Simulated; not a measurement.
**Cs2AgSbBr6 (Fm-3m): band gap by G0W0 on r2SCAN**

Wanted: the fundamental gap of Cs2AgSbBr6 (Fm-3m) with a many-body correction, and what it costs.

Program: an electronic-structure code. Level of theory: r2SCAN, then G0W0 on it, plane waves, PAW. Results are calculated unless marked as measured.

**Experimental background.**

- Gap 2.18 eV: indirect optical gap from Tauc plot; photothermal deflection spectroscopy; film (solution-processed film on quartz, about 200 nm thick) (“Bandgap Lowering in Mixed Alloys of Cs2Ag(SbxBi1-x)Br6 Double Perovskite Thin Films”, 2020, arxiv:2007.00388).

Report form: the programs' logs are mostly left out.

In doubt: one-shot GW on d or f shells is unsure (step 3), so the values of those runs are not to be relied on.

**1. Set-up**

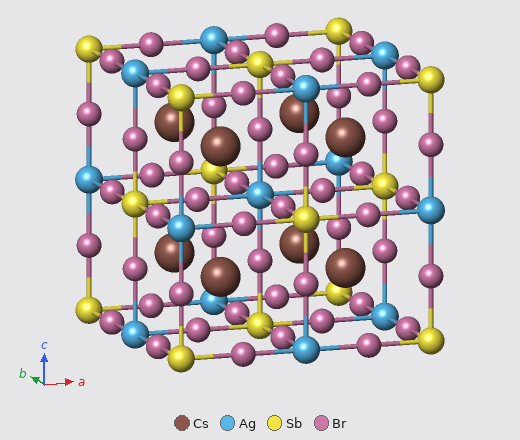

The starting structure, seen slightly off an axis (caesium brown, silver blue, antimony yellow, bromine pink). This picture shows the conventional cell, with its axes. Some periodic images of atoms are drawn too.

The cell and positions are those that the Materials Project relaxed with its own functionals (PBE, PBE+U or r2SCAN), kept fixed. Spin-orbit coupling is left out unless a step names it. The default PAW set here is soft_2. Its files were made with PBE.

**2. The r2SCAN band structure**

The cheap functional maps the bands first; the places of the edges decide which points the dearer methods must see.

This step: DFT, r2SCAN, plane waves, PAW.

Contents of input.yaml:

```yaml
crystal:
  lattice:
    - [0.0, 5.689253, 5.689253]
    - [5.689253, 0.0, 5.689253]
    - [5.689253, 5.689253, 0.0]
  atoms:
    - { symbol: Cs, position: [0.75, 0.75, 0.75] }
    - { symbol: Cs, position: [0.25, 0.25, 0.25] }
    - { symbol: Ag, position: [0.5, 0.5, 0.5] }
    - { symbol: Sb, position: [0.0, 0.0, 0.0] }
    - { symbol: Br, position: [0.751554, 0.248446, 0.248446] }
    - { symbol: Br, position: [0.248446, 0.248446, 0.751554] }
    - { symbol: Br, position: [0.248446, 0.751554, 0.751554] }
    - { symbol: Br, position: [0.248446, 0.751554, 0.248446] }
    - { symbol: Br, position: [0.751554, 0.248446, 0.751554] }
    - { symbol: Br, position: [0.751554, 0.751554, 0.248446] }
kpoints:
  mp_grid: { grid: [4, 4, 4] }
  band_path:
    path:
      - [[0.0, 0.0, 0.0], [0.5, 0.0, 0.5], [0.625, 0.25, 0.625]]
      - [[0.375, 0.375, 0.75], [0.0, 0.0, 0.0], [0.5, 0.5, 0.5], [0.5, 0.25, 0.75], [0.5, 0.0, 0.5]]
    npoints: 10
hamiltonian:
  xc: r2scan
scf:
  occupations: { method: fermi_dirac, width: 0.02 }
  n_extra_bands: 7
output:
  eigenvalues: true
```

Launch:

```console
$ dft run input.yaml --threads 16 --pin off --max-ram 82944MiB --backend cuda --events-out ev --progress --plain --runs-dir out --devices 1 --max-vram 78GiB
```

It took 2.5 s on 1 × NVIDIA GB200 (shared by 2 runs) with 16 threads of Arm Neoverse V2, shared host; peak memory 1.6 GiB; 8.4 s of CPU time.

This step gave:

```
filled bands         : 47
gap                  : 1.207 eV
valence top at       : X
conduction bottom at : L
least direct gap     : 2.218 eV
```

The gap is indirect, with the least direct gap 1.01 eV higher.

Electronic bands along the path, in eV, zero at the top of the highest nominally filled band:

```csv
point,band 44,band 45,band 46,band 47,band 48,band 49,band 50,band 51
Γ,-1.44,-1.44,-1.07,-1.07,2.25,2.25,2.25,4.03
X,-1.77,-1.46,-1.08,0.00,2.64,2.64,2.94,4.39
U,-1.75,-1.61,-1.35,-0.19,2.18,2.86,3.07,5.07
jump to K,-1.75,-1.61,-1.35,-0.19,2.18,2.86,3.07,5.07
Γ,-1.44,-1.44,-1.07,-1.07,2.25,2.25,2.25,4.03
L,-1.72,-1.53,-1.53,-1.15,1.21,3.42,3.42,5.33
W,-1.67,-1.67,-1.56,-0.11,2.46,2.80,2.80,5.21
X,-1.77,-1.46,-1.08,0.00,2.64,2.64,2.94,4.39
```

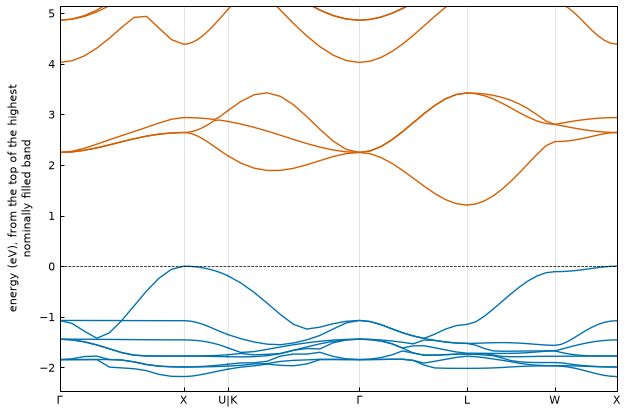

Electronic bands along the path; lines of filled and empty bands in two colours.

**3. The quasiparticle correction**

Now the one-shot GW correction: screening in the RPA, then the self-energy of the levels asked for. This step takes hard PAW files.

This step: G0W0 on r2SCAN, plane waves, PAW.

Changes to input.yaml since step 2:

```diff
@@ -18,13 +18,12 @@
   mp_grid: { grid: [4, 4, 4] }
-  band_path:
-    path:
-      - [[0.0, 0.0, 0.0], [0.5, 0.0, 0.5], [0.625, 0.25, 0.625]]
-      - [[0.375, 0.375, 0.75], [0.0, 0.0, 0.0], [0.5, 0.5, 0.5], [0.5, 0.25, 0.75], [0.5, 0.0, 0.5]]
-    npoints: 10
 hamiltonian:
   xc: r2scan
+  pseudopotentials: { kind: paw, source: dft }
 scf:
-  occupations: { method: fermi_dirac, width: 0.02 }
-  n_extra_bands: 7
-output:
-  eigenvalues: true
+  occupations: { method: fixed }
+gw:
+  n_empty_bands: 5242
+  ecut_chi: 340.0
+  qp_bands: [v3, c3]
+  qp_kpoints: band_edges
+  screening: { model: contour_deformation }
```

Wall time 15 min (1 × NVIDIA GB200 (shared by 2 runs) with 16 threads); peak memory 30 GiB.

Numbers from this step:

* bands summed: 5322
* RPA ε∞ on this mesh (eigenvalues): 4.407, 4.407, 4.407
* plane waves in the screening matrix: 5209
* q-points in the mesh: 64
* G0W0 gap on the mesh: 2.083 eV
* k of the valence top: 0, -0.5, -0.5
* k of the conduction bottom: 0, 0, -0.5
* starting gap on the mesh: 1.205 eV
* Z at the valence top: 0.7619
* Z at the conduction bottom: 0.7868
* least direct G0W0 gap on the computed points: 3.256 eV

The gap on the mesh goes from 1.20 eV to 2.08 eV, a correction of +0.88 eV. Between the two edge states, bare exchange in place of the xc potential would open the gap by 5.61 eV, and correlation takes back 4.74 eV.

Limits: finite bands, cutoff and mesh; d shell near the gap, gap tends to lie low; no spin-orbit coupling. v1 is the top filled band, c1 the lowest empty one. The levels before and after the correction (eV, zero at the valence-band top of each column):

```csv
,conduction bottom,valence top
Kohn-Sham,1.20,0.00
G0W0,2.08,0.00
```

```csv
,level,occupation,energy (eV)
Kohn-Sham,(0 0 -0.5) v3-v2,2,-1.526
Kohn-Sham,(0 0 -0.5) v1,2,-1.150
Kohn-Sham,(0 0 -0.5) c1,0,1.205
Kohn-Sham,(0 0 -0.5) c2-c3,0,3.418
Kohn-Sham,(0 -0.5 -0.5) v3,2,-1.457
Kohn-Sham,(0 -0.5 -0.5) v2,2,-1.076
Kohn-Sham,(0 -0.5 -0.5) v1,2,0.000
Kohn-Sham,(0 -0.5 -0.5) c1-c2,0,2.637
Kohn-Sham,(0 -0.5 -0.5) c3,0,2.932
G0W0,(0 0 -0.5) v3-v2,2,-1.734
G0W0,(0 0 -0.5) v1,2,-1.222
G0W0,(0 0 -0.5) c1,0,2.083
G0W0,(0 0 -0.5) c2-c3,0,4.381
G0W0,(0 -0.5 -0.5) v3,2,-1.819
G0W0,(0 -0.5 -0.5) v2,2,-1.091
G0W0,(0 -0.5 -0.5) v1,2,0.000
G0W0,(0 -0.5 -0.5) c1-c2,0,3.575
G0W0,(0 -0.5 -0.5) c3,0,3.886
```

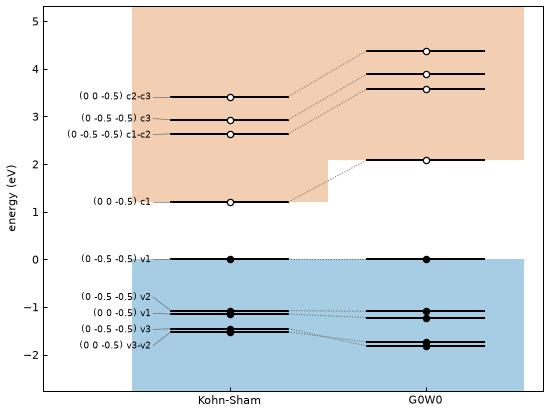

Levels before and after the correction. Shaded: valence and conduction bands. Filled marks are occupied levels, open marks empty ones.

The parts of the quasiparticle energy at the two band edges (eV; QP = start + Σx + Σc − Vxc):

```csv
run,edge,start,Σx,Σc,Vxc,Z,QP
G0W0,valence top,5.09,-22.79,1.27,-20.73,0.76,4.30
G0W0,conduction bottom,6.29,-9.63,-3.46,-13.18,0.79,6.38
```

**4. What spin-orbit coupling does to the gap**

Spin-orbit coupling can split or shift the edges; a non-collinear run measures by how much.

This step: DFT, r2SCAN with spin-orbit coupling, plane waves, PAW.

Changes to input.yaml since step 3:

```diff
@@ -18,12 +18,21 @@
   mp_grid: { grid: [4, 4, 4] }
+  band_path:
+    path:
+      - [0.0, 0.0, 0.0]
+      - [0.5, 0.0, 0.5]
+      - [0.625, 0.25, 0.625]
+      - [0.375, 0.375, 0.75]
+      - [0.5, 0.5, 0.5]
+      - [0.5, 0.25, 0.75]
+      - [0.5, 0.4, 0.6]
+    npoints: 1
 hamiltonian:
   xc: r2scan
-  pseudopotentials: { kind: paw, source: dft }
 scf:
-  occupations: { method: fixed }
-gw:
-  n_empty_bands: 5242
-  ecut_chi: 340.0
-  qp_bands: [v3, c3]
-  qp_kpoints: band_edges
-  screening: { model: contour_deformation }
+  occupations: { method: fermi_dirac, width: 0.02 }
+  n_extra_bands: 14
+magnetization:
+  noncollinear: true
+  spin_orbit: true
+output:
+  eigenvalues: true
```

Elapsed: 2.2 s, on 1 × NVIDIA GB200 (shared by 2 runs) with 16 threads; peak memory 2.1 GiB; 11 s of CPU time.

Numbers from this step:

```
gap                  : 1.169 eV
valence top at       : X
conduction bottom at : L
least direct gap     : 2.163 eV
```

The gap stands −0.04 eV against r2SCAN.

With spin-orbit coupling the r2SCAN gap goes from 1.207 eV to 1.169 eV, a change of −0.038 eV, read at the same corners and edge points and on the mesh. Added to the G0W0 gap, 2.083 eV, it gives 2.045 eV.

**5. Results**

```
r2SCAN gap                 : 1.21 eV, indirect
G0W0 gap on the mesh       : 2.08 eV, from k = (0.000, -0.500, -0.500) to k = (0.000, 0.000, -0.500)
with the spin-orbit change : 2.05 eV
GW settings                : 4×4×4 mesh, 5242 empty bands, screening to 340 eV, hard PAW files
known limits               : not at the basis limit; d shell near the gap, gap tends to lie low
```

The correction moves the gap on the mesh from 1.20 eV to 2.08 eV (+0.88 eV): the valence edge shifts by −0.79 eV and the conduction edge by +0.09 eV on the run's own scale. Z is 0.76 and 0.79 at the edges, as usual for well-defined quasiparticles. The GW step took 15 min, about 351 times the 2.5 s of the r2SCAN step. The run is at finite bands, cutoff and mesh; with a second rung (2997 bands and 230 eV gave 2.04 eV, 5322 bands and 340 eV 2.08 eV), a line in one over the bands estimates the limit at 2.14 eV on this mesh. Against experiment, by G0W0@r2SCAN with the spin-orbit change: the gap of 2.05 eV lies −0.13 eV from the measured 2.18 eV (indirect, 2020). The step to the limit would move the fundamental gap by +0.06 eV. The calculation has static nuclei and no excitons; a measured gap holds zero-point and thermal motion, which mostly lowers it. A d shell, filled or nearly so, lies near the gap. One-shot GW converges very slowly in bands there, not always from below, and on a semilocal start the gap tends to come out low; starts rich in exact exchange can overshoot instead.

[Paths, hosts, dates, memory and timing lines, banners, echoed tables and standing remarks are left out of the program output.]

[Logs are printed without paths, hosts, clocks, repeated set-up lines and the standing remarks that a program may print on its own settings, such as how far it seeks lower states.]

[Runs of the session that timed out or met a known fault of the program may be left out.]

[Cells called generated may have been cut or substituted from an entry of the Crystallography Open Database or the Materials Project.]

[Hosts, paths, dates, database ids (printed as entryN), source tags and the programs' standing remarks are cut or masked in the printed files.]
